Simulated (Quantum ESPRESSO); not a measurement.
# Bands by layer and vacuum level of the (100) face of LiPb (slab Li4Pb3), part 7 of 9

Aim: the bands that angle-resolved photoemission would see on the (100) face of LiPb (slab Li4Pb3), and the vacuum level.

Quantum ESPRESSO 7.5; DFT, PBEsol, plane waves, ultrasoft GBRV pseudopotentials, scalar-relativistic (the session's first sound run).

So far, work function, upper face (eV): step 5 (planar potential and vacuum level) 2.84; step 9 (with spin–orbit coupling: planar potential) 2.72.

## Step 10: With spin–orbit coupling

Level of this step: DFT, PBEsol, plane waves, norm-conserving PseudoDojo pseudopotentials, with spin-orbit coupling (Quantum ESPRESSO).

The bands are solved at chosen points on the fixed potential.

bands.in reads:

```
&control
  calculation = 'bands'
  prefix = 'pes'
  outdir = './tmp'
  pseudo_dir = './pp'
  verbosity = 'high'
/
&system
  ibrav = 0
  nat = 7
  ntyp = 2
  ecutwfc = 74.0
  ecutrho = 296.0
  occupations = 'smearing'
  nbnd = 74
  smearing = 'fd'
  degauss = 0.00367
  noncolin = .true.
  lspinorb = .true.
/
&electrons
  conv_thr = 4.2e-08
  mixing_beta = 0.3
  electron_maxstep = 120
  mixing_mode = 'local-TF'
  diago_full_acc = .true.
/
ATOMIC_SPECIES
Li 6.9400 Li.upf
Pb 207.2000 Pb.upf
CELL_PARAMETERS angstrom
 3.541842850 0.000000000 0.000000000
 0.000000000 3.541842850 0.000000000
 0.000000000 0.000000000 23.625529810
ATOMIC_POSITIONS crystal
Li 0.500000000 0.500000000 0.711493410
Pb 1.000000000 1.000000000 0.647593950
Li 0.500000000 0.500000000 0.574957960
Pb 1.000000000 1.000000000 0.500000000
Li 0.500000000 0.500000000 0.425042040
Pb 1.000000000 1.000000000 0.352406050
Li 0.500000000 0.500000000 0.288506590
K_POINTS crystal
61
 0.50000000 0.50000000 0.00000000 1
 0.47500000 0.47500000 0.00000000 1
 0.45000000 0.45000000 0.00000000 1
 0.42500000 0.42500000 0.00000000 1
 0.40000000 0.40000000 0.00000000 1
 0.37500000 0.37500000 0.00000000 1
 ! [... 53 more points ...]
 0.50000000 0.47500000 0.00000000 1
 0.50000000 0.50000000 0.00000000 1
```

Command:

```bash
> OMP_NUM_THREADS=1 mpirun -n 4 pw.x -nk 4 -in bands.in > bands.out
```

Output:

```text
[banner, memory and clock lines left out]
Program PWSCF v.7.5 starts

          URL

     Atomic positions and unit cell read from directory:
     ./tmp/pes.save/

     Message from routine setup:
     using ibrav=0 with symmetry is DISCOURAGED, use correct ibrav instead

     G-vector sticks info

     bravais-lattice index     =            0
     lattice parameter (alat)  =       6.6931  a.u.
     unit-cell volume          =    2000.0310 (a.u.)^3
     number of atoms/cell      =            7
     number of atomic types    =            2
     number of electrons       =        54.00
     number of Kohn-Sham states=           74
     kinetic-energy cutoff     =      74.0000  Ry
     charge density cutoff     =     296.0000  Ry
     Exchange-correlation= PBESOL
                           (   1   4  10   8   0   0   0)
     Non magnetic calculation with spin-orbit

     celldm(1)=   6.693113  celldm(2)=   0.000000  celldm(3)=   0.000000
     celldm(4)=   0.000000  celldm(5)=   0.000000  celldm(6)=   0.000000

     crystal axes: (cart. coord. in units of alat)
               a(1) = (   1.000000   0.000000   0.000000 )
               a(2) = (   0.000000   1.000000   0.000000 )
               a(3) = (   0.000000   0.000000   6.670406 )

     reciprocal axes: (cart. coord. in units 2 pi/alat)
               b(1) = (  1.000000  0.000000  0.000000 )
               b(2) = (  0.000000  1.000000  0.000000 )
               b(3) = (  0.000000  0.000000  0.149916 )

     PseudoPot. # 1 for Li read from file:
     ./pp/Li.upf
     Pseudo is Norm-conserving, Zval =  3.0
     Generated using ONCVPSP code by D. R. Hamann
     Using radial grid of 1944 points,  6 beta functions with:
                l(1) =   0
                l(2) =   0
                l(3) =   1
                l(4) =   1
                l(5) =   1
                l(6) =   1

     PseudoPot. # 2 for Pb read from file:
     ./pp/Pb.upf
     Pseudo is Norm-conserving + core correction, Zval = 14.0
     Generated using ONCVPSP code by D. R. Hamann
     Using radial grid of 1760 points, 10 beta functions with:
                l(1) =   0
                l(2) =   0
                l(3) =   1
                l(4) =   1
                l(5) =   1
                l(6) =   1
                l(7) =   2
                l(8) =   2
                l(9) =   2
               l(10) =   2

     atomic species   valence    mass     pseudopotential
     Li                3.00     6.94000     Li( 1.00)
     Pb               14.00   207.20000     Pb( 1.00)

     16 Sym. Ops., with inversion, found

                                    s                        frac. trans.

      isym =  1     identity

 cryst.   s( 1) = (     1          0          0      )
                  (     0          1          0      )
                  (     0          0          1      )

 cart.    s( 1) = (  1.0000000  0.0000000  0.0000000 )
                  (  0.0000000  1.0000000  0.0000000 )
                  (  0.0000000  0.0000000  1.0000000 )

      isym =  2     180 deg rotation - cart. axis [0,0,1]

 cryst.   s( 2) = (    -1          0          0      )
                  (     0         -1          0      )
                  (     0          0          1      )

 cart.    s( 2) = ( -1.0000000  0.0000000  0.0000000 )
                  (  0.0000000 -1.0000000  0.0000000 )
                  (  0.0000000  0.0000000  1.0000000 )

      isym =  3     180 deg rotation - cart. axis [0,1,0]

 cryst.   s( 3) = (    -1          0          0      )
                  (     0          1          0      )
                  (     0          0         -1      )

 cart.    s( 3) = ( -1.0000000  0.0000000  0.0000000 )
                  (  0.0000000  1.0000000  0.0000000 )
                  (  0.0000000  0.0000000 -1.0000000 )

      isym =  4     180 deg rotation - cart. axis [1,0,0]

 cryst.   s( 4) = (     1          0          0      )
                  (     0         -1          0      )
                  (     0          0         -1      )

 cart.    s( 4) = (  1.0000000  0.0000000  0.0000000 )
                  (  0.0000000 -1.0000000  0.0000000 )
                  (  0.0000000  0.0000000 -1.0000000 )

      isym =  5     180 deg rotation - cart. axis [1,1,0]

 cryst.   s( 5) = (     0          1          0      )
[...]
cart.    s( 5) = (  0.0000000  1.0000000  0.0000000 )
[...]
isym =  6     180 deg rotation - cart. axis [1,-1,0]

 cryst.   s( 6) = (     0         -1          0      )
[...]
cart.    s( 6) = (  0.0000000 -1.0000000  0.0000000 )
[...]
isym =  7      90 deg rotation - cart. axis [0,0,-1]

 cryst.   s( 7) = (     0         -1          0      )
[...]
cart.    s( 7) = (  0.0000000  1.0000000  0.0000000 )
[...]
isym =  8      90 deg rotation - cart. axis [0,0,1]

 cryst.   s( 8) = (     0          1          0      )
[...]
cart.    s( 8) = (  0.0000000 -1.0000000  0.0000000 )
[...]
isym =  9     inversion

 cryst.   s( 9) = (    -1          0          0      )
[...]
cart.    s( 9) = ( -1.0000000  0.0000000  0.0000000 )
[...]
isym = 10     inv. 180 deg rotation - cart. axis [0,0,1]

 cryst.   s(10) = (     1          0          0      )
[...]
cart.    s(10) = (  1.0000000  0.0000000  0.0000000 )
[...]
isym = 11     inv. 180 deg rotation - cart. axis [0,1,0]

 cryst.   s(11) = (     1          0          0      )
[...]
cart.    s(11) = (  1.0000000  0.0000000  0.0000000 )
[...]
isym = 12     inv. 180 deg rotation - cart. axis [1,0,0]

 cryst.   s(12) = (    -1          0          0      )
[...]
cart.    s(12) = ( -1.0000000  0.0000000  0.0000000 )
[...]
isym = 13     inv. 180 deg rotation - cart. axis [1,1,0]

 cryst.   s(13) = (     0         -1          0      )
[...]
cart.    s(13) = (  0.0000000 -1.0000000  0.0000000 )
[...]
isym = 14     inv. 180 deg rotation - cart. axis [1,-1,0]

 cryst.   s(14) = (     0          1          0      )
[...]
cart.    s(14) = (  0.0000000  1.0000000  0.0000000 )
[...]
isym = 15     inv.  90 deg rotation - cart. axis [0,0,-1]

 cryst.   s(15) = (     0          1          0      )
                  (    -1          0          0      )
                  (     0          0         -1      )

 cart.    s(15) = (  0.0000000 -1.0000000  0.0000000 )
[...]
k(    3) = (   0.4500000   0.4500000   0.0000000), wk =   0.0163934
        k(    4) = (   0.4250000   0.4250000   0.0000000), wk =   0.0163934
        k(    5) = (   0.4000000   0.4000000   0.0000000), wk =   0.0163934
        k(    6) = (   0.3750000   0.3750000   0.0000000), wk =   0.0163934
        k(    7) = (   0.3500000   0.3500000   0.0000000), wk =   0.0163934
        k(    8) = (   0.3250000   0.3250000   0.0000000), wk =   0.0163934
        k(    9) = (   0.3000000   0.3000000   0.0000000), wk =   0.0163934
        k(   10) = (   0.2750000   0.2750000   0.0000000), wk =   0.0163934
        k(   11) = (   0.2500000   0.2500000   0.0000000), wk =   0.0163934
        k(   12) = (   0.2250000   0.2250000   0.0000000), wk =   0.0163934
        k(   13) = (   0.2000000   0.2000000   0.0000000), wk =   0.0163934
        k(   14) = (   0.1750000   0.1750000   0.0000000), wk =   0.0163934
        k(   15) = (   0.1500000   0.1500000   0.0000000), wk =   0.0163934
        k(   16) = (   0.1250000   0.1250000   0.0000000), wk =   0.0163934
[...]
cryst. coord.
[...]
k(   54) = (   0.5000000   0.3250000   0.0000000), wk =   0.0163934
        k(   55) = (   0.5000000   0.3500000   0.0000000), wk =   0.0163934
        k(   56) = (   0.5000000   0.3750000   0.0000000), wk =   0.0163934
        k(   57) = (   0.5000000   0.4000000   0.0000000), wk =   0.0163934
        k(   58) = (   0.5000000   0.4250000   0.0000000), wk =   0.0163934
        k(   59) = (   0.5000000   0.4500000   0.0000000), wk =   0.0163934
        k(   60) = (   0.5000000   0.4750000   0.0000000), wk =   0.0163934
        k(   61) = (   0.5000000   0.5000000   0.0000000), wk =   0.0163934

     Dense  grid:   171925 G-vectors     FFT dimensions: (  40,  40, 250)

     Dynamical RAM for                 wfc:      48.55 MB

     Dynamical RAM for     wfc (w. buffer):      48.55 MB

     Dynamical RAM for           str. fact:       5.25 MB

     Dynamical RAM for           local pot:       0.00 MB

     Dynamical RAM for          nlocal pot:      51.83 MB

     Dynamical RAM for                qrad:       7.23 MB

     Dynamical RAM for          rho,v,vnew:      68.10 MB

     Dynamical RAM for           G-vectors:      11.15 MB

     Dynamical RAM for          h,s,v(r/c):       1.00 MB

     Dynamical RAM for          <psi|beta>:       0.36 MB

     Dynamical RAM for                 psi:      97.11 MB

     Dynamical RAM for                hpsi:      97.11 MB

     Dynamical RAM for      wfcinit/wfcrot:      72.96 MB

     The potential is recalculated from file :
     ./tmp/pes.save/charge-density

     Starting wfcs are   70 randomized atomic wfcs +    4 random wfcs

     Band Structure Calculation
     Davidson diagonalization with overlap

     Computing kpt #:     1  of    16 on this pool

     Computing kpt #:     2  of    16 on this pool

     Computing kpt #:     3  of    16 on this pool

     Computing kpt #:     4  of    16 on this pool

     Computing kpt #:     5  of    16 on this pool

     Computing kpt #:     6  of    16 on this pool

     Computing kpt #:     7  of    16 on this pool

     Computing kpt #:     8  of    16 on this pool

     Computing kpt #:     9  of    16 on this pool

     Computing kpt #:    10  of    16 on this pool

     Computing kpt #:    11  of    16 on this pool

     Computing kpt #:    12  of    16 on this pool

     Computing kpt #:    13  of    16 on this pool

     Computing kpt #:    14  of    16 on this pool

     Computing kpt #:    15  of    16 on this pool

     Computing kpt #:    16  of    16 on this pool

     ethr =  7.78E-11,  avg # of iterations = 49.6

     End of band structure calculation

          k = 0.5000 0.5000 0.0000 ( 21368 PWs)   bands (ev):

   -44.0866 -44.0866 -44.0866 -44.0866 -43.5086 -43.5086 -43.5080 -43.5080
   -15.5149 -15.5149 -15.4976 -15.4976 -15.3701 -15.3701 -15.3700 -15.3700
   -15.3650 -15.3650 -15.3642 -15.3642 -13.0270 -13.0270 -12.9277 -12.9277
   -12.8906 -12.8906 -12.8906 -12.8906 -12.8329 -12.8329 -12.7587 -12.7587
   -12.7393 -12.7393 -12.7076 -12.7076 -12.7057 -12.7057  -4.5037  -4.5037
    -3.9414  -3.9414  -3.3275  -3.3275  -0.5824  -0.5824  -0.0948  -0.0948
     0.2775   0.2775   0.5611   0.5611   0.8508   0.8508   1.8135   1.8135
     2.8156   2.8156   4.4204   4.4204   4.8314   4.8314   4.9135   4.9135
     5.0030   5.0030   5.2263   5.2263   5.3121   5.3121   6.1994   6.1994
     6.4021   6.4021

          k = 0.4750 0.4750 0.0000 ( 21443 PWs)   bands (ev):

   -44.0866 -44.0866 -44.0866 -44.0866 -43.5086 -43.5086 -43.5081 -43.5081
   -15.5149 -15.5149 -15.4978 -15.4978 -15.3703 -15.3703 -15.3701 -15.3701
   -15.3650 -15.3650 -15.3642 -15.3642 -13.0261 -13.0261 -12.9280 -12.9280
   -12.8899 -12.8899 -12.8897 -12.8897 -12.8341 -12.8341 -12.7590 -12.7590
   -12.7396 -12.7396 -12.7090 -12.7090 -12.7071 -12.7071  -4.5423  -4.5423
    -3.9805  -3.9805  -3.3640  -3.3640  -0.5546  -0.5546  -0.0692  -0.0692
     0.3028   0.3028   0.5756   0.5756   0.8735   0.8735   1.8260   1.8260
[...]
6.4413   6.4413

          k = 0.4500 0.4500 0.0000 ( 21483 PWs)   bands (ev):

[...]
6.4811   6.4811

          k = 0.4250 0.4250 0.0000 ( 21495 PWs)   bands (ev):

[...]
6.4192   6.4192

          k = 0.4000 0.4000 0.0000 ( 21501 PWs)   bands (ev):

[...]
6.5274   6.5274

          k = 0.3750 0.3750 0.0000 ( 21521 PWs)   bands (ev):

[...]
6.6883   6.6883

          k = 0.3500 0.3500 0.0000 ( 21519 PWs)   bands (ev):

[...]
6.7972   6.7972

          k = 0.3250 0.3250 0.0000 ( 21511 PWs)   bands (ev):

[...]
7.1984   7.1984

          k = 0.3000 0.3000 0.0000 ( 21509 PWs)   bands (ev):

[...]
7.5203   7.5203

          k = 0.2750 0.2750 0.0000 ( 21511 PWs)   bands (ev):

[...]
7.7707   7.7707

          k = 0.2500 0.2500 0.0000 ( 21495 PWs)   bands (ev):

[...]
7.6964   7.6964

          k = 0.2250 0.2250 0.0000 ( 21467 PWs)   bands (ev):

[...]
7.9470   7.9470

          k = 0.2000 0.2000 0.0000 ( 21461 PWs)   bands (ev):

[...]
8.2002   8.2002

          k = 0.1750 0.1750 0.0000 ( 21449 PWs)   bands (ev):

[...]
8.0301   8.0301

          k = 0.1500 0.1500 0.0000 ( 21463 PWs)   bands (ev):

[...]
7.8696   7.8696

          k = 0.1250 0.1250 0.0000 ( 21453 PWs)   bands (ev):

[...]
8.1993   8.1993

[...]
7.9549   7.9549

          k = 0.5000 0.0000 0.0000 ( 21546 PWs)   bands (ev):

[...]
8.1058   8.1058

          k = 0.5000 0.0250 0.0000 ( 21536 PWs)   bands (ev):

[...]
8.1240   8.1240

          k = 0.5000 0.0500 0.0000 ( 21526 PWs)   bands (ev):

[...]
7.9876   7.9876

          k = 0.5000 0.0750 0.0000 ( 21554 PWs)   bands (ev):

[...]
7.6406   7.6406

          k = 0.5000 0.1000 0.0000 ( 21570 PWs)   bands (ev):

[...]
7.4735   7.4735

          k = 0.5000 0.1250 0.0000 ( 21542 PWs)   bands (ev):

[...]
7.4827   7.4827

          k = 0.5000 0.1500 0.0000 ( 21536 PWs)   bands (ev):

[...]
-12.7990 -12.7990 -12.7393 -12.7393 -12.7263 -12.7263  -5.9680  -5.9680
    -5.4111  -5.4111  -4.7326  -4.7326  -1.2095  -1.2095  -0.8274  -0.8274
    -0.4292  -0.4292   0.7345   0.7345   2.1610   2.1610   4.0489   4.0489
     4.6974   4.6974   4.7489   4.7489   4.9575   4.9575   5.5680   5.5680
     6.0168   6.0168   6.1741   6.1741   6.7578   6.7578   7.4127   7.4127
     7.5159   7.5159

          k = 0.5000 0.1750 0.0000 ( 21540 PWs)   bands (ev):

   -44.0874 -44.0874 -44.0874 -44.0874 -43.5095 -43.5095 -43.5089 -43.5089
   -15.5268 -15.5268 -15.5003 -15.5003 -15.3907 -15.3907 -15.3898 -15.3898
   -15.3577 -15.3577 -15.3573 -15.3573 -12.9895 -12.9895 -12.9562 -12.9562
[... further rows ...]
```

The job ended after 8.7 min (4 MPI ranks of Intel Xeon Platinum 8488C (Sapphire Rapids), shared host).

Electronic bands along the path, in eV, zero at the Fermi level; # counts the bands kept:

```csv
point,#7,#8,#9,#10,#11,#12,#13,#14
M,-2.01,-2.01,-1.72,-1.72,-0.76,-0.76,0.25,0.25
Γ,0.82,0.82,1.23,1.23,2.28,2.28,2.33,2.33
X,-2.13,-2.13,-0.68,-0.68,1.49,1.49,2.06,2.06
M,-2.01,-2.01,-1.72,-1.72,-0.76,-0.76,0.25,0.25
```

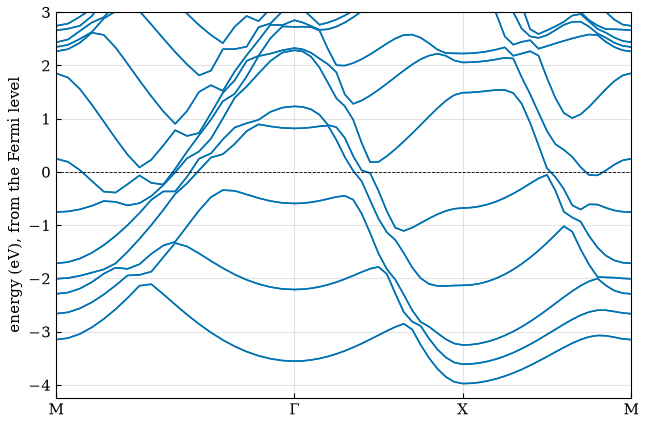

Electronic bands along the path.

Of the bands kept, 8 cross the Fermi level on this path (spinor bands, one electron each).

[end of part 7 of 9]

[Logs are printed without paths, hosts, clocks, repeated set-up lines and the standing remarks that a program may print on its own settings, such as how far it seeks lower states.]

[Hosts, paths, dates, database ids (printed as entryN), source tags and the programs' standing remarks are cut or masked in the printed files.]

[Maps of the electrostatic potential energy from the unnamed code leave out the sawtooth potential of an applied field or a dipole correction, so their vacuum need not be flat; work functions include it.]
